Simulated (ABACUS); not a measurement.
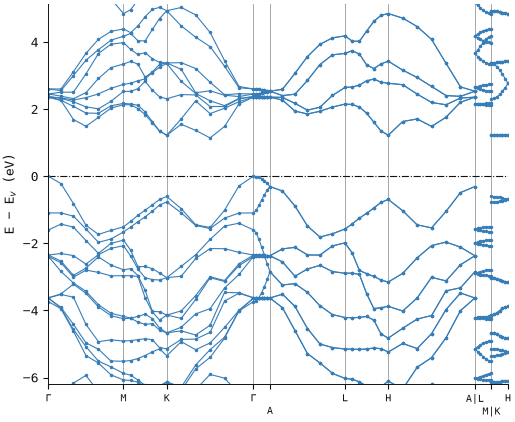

Band structure. Energies are counted from the top of the valence band. The path has few k points, so lines between them are rough.

The ABACUS input:

INPUT:
```
INPUT_PARAMETERS
suffix              WS2
calculation         nscf
basis_type          pw
pseudo_dir          ./
symmetry            -1
dft_functional      MGGA_X_R2SCAN+MGGA_C_R2SCAN
ecutwfc             86.0
pseudo_rcut         7
nspin               1
nbands              54
ks_solver           dav
smearing_method     fd
smearing_sigma      0.00367493
scf_thr             1e-08
scf_nmax            100
mixing_type         broyden
mixing_beta         0.7
mixing_tau          1
init_chg            file
pw_diag_thr         1e-07
out_band            1
kpar                4
```

STRU:
```
ATOMIC_SPECIES
W 183.8400 W_ONCV_PBE-1.2.upf
S 32.0600 S_ONCV_PBE-1.2.upf

LATTICE_CONSTANT
1.8897261246

LATTICE_VECTORS
3.1800000000 0.0000000000 0.0000000000
-1.5900000000 2.7539607840 0.0000000000
0.0000000000 0.0000000000 12.5000000000

ATOMIC_POSITIONS
Direct

W
0.0
2
0.6666666667 0.3333333333 0.7500000000 1 1 1
0.3333333333 0.6666666667 0.2500000000 1 1 1

S
0.0
4
0.6666666667 0.3333333333 0.3750000000 1 1 1
0.3333333333 0.6666666667 0.6250000000 1 1 1
0.3333333333 0.6666666667 0.8750000000 1 1 1
0.6666666667 0.3333333333 0.1250000000 1 1 1
```

KPT:
```
K_POINTS
12
Line
0.00000000 0.00000000 0.00000000 6 // G
0.50000000 0.00000000 0.00000000 6 // M
0.33333333 0.33333333 0.00000000 6 // K
0.00000000 0.00000000 0.00000000 6 // G
0.00000000 0.00000000 0.50000000 6 // A
0.50000000 0.00000000 0.50000000 6 // L
0.33333333 0.33333333 0.50000000 6 // H
0.00000000 0.00000000 0.50000000 1 // A
0.50000000 0.00000000 0.50000000 6 // L
0.50000000 0.00000000 0.00000000 1 // M
0.33333333 0.33333333 0.00000000 6 // K
0.33333333 0.33333333 0.50000000 1 // H
```

System: WS$_{2}$, space group P6_3/mmc, 6 atoms in the cell.

Computed with ABACUS: r2SCAN, SG15 ONCV 1.2 PBE, no spin polarisation, no spin-orbit coupling, 1170 eV cutoff, Fermi-Dirac smearing of 0.05 eV.

Q: Metal, semiconductor or insulator, and what is the gap?

A: A semiconductor. The gap along this path is 1.14 eV and indirect, from the valence-band top at Γ to the conduction-band bottom between K and Γ; the smallest direct gap is 1.83 eV, at K. At K the lowest conduction band lies only 0.08 eV higher.

Q: How many bands meet at the valence-band top?

A: The top valence level at Γ is a single band, not degenerate (spin aside).

The density is read from an earlier self-consistent run, whose mesh may be coarse. The potentials were made for another functional. Spin-orbit coupling is left out, which matters for W. LDA, GGA and most meta-GGA functionals understate gaps.

Time and hardware: a run of the ABACUS calculation behind this (6 atoms in its input, one SCF iteration) needed 2 min on 4 MPI ranks of AMD EPYC 9R45 (Zen 5). Command: `OMP_NUM_THREADS=1 mpirun -np 4 abacus > log`. The host was shared with other jobs.
